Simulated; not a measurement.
# Which axis? Three views of Rb₂O₂

Rb₂O₂, orthorhombic, space group Immm (No. 71), a = 4.064 Å, b = 5.805 Å and c = 6.835 Å. This is the relaxed structure, by LDA.

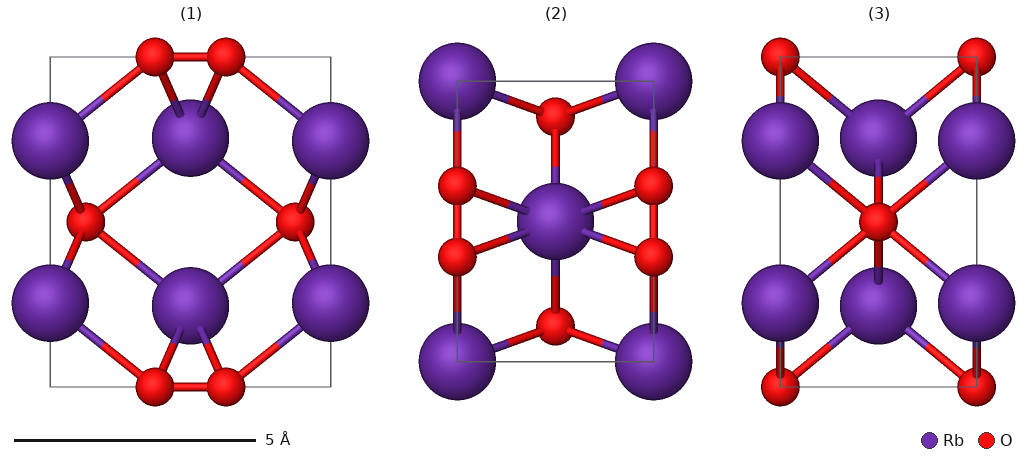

**Panel (1) looks down which axis?** Down a: its outline is spanned by b and c (5.81 by 6.83 Å), which the scale bar confirms.

**Panel (2) looks down which axis?** Down c: its outline is spanned by a and b (4.06 by 5.81 Å), which the scale bar confirms.

**Panel (3) looks down which axis?** Down b: its outline is spanned by a and c (4.06 by 6.83 Å), which the scale bar confirms.

Atoms that lie behind one another merge in such a view: the 20 balls drawn show at 12 places down a, 11 places down b and 11 places down c.

Run time: 2.2 s on 4 threads of Intel Xeon 6975P-C (Granite Rapids), shared host (cell relaxation, LDA, RbO, 4 atoms, k-mesh 8×8×8, cutoff 420 eV).
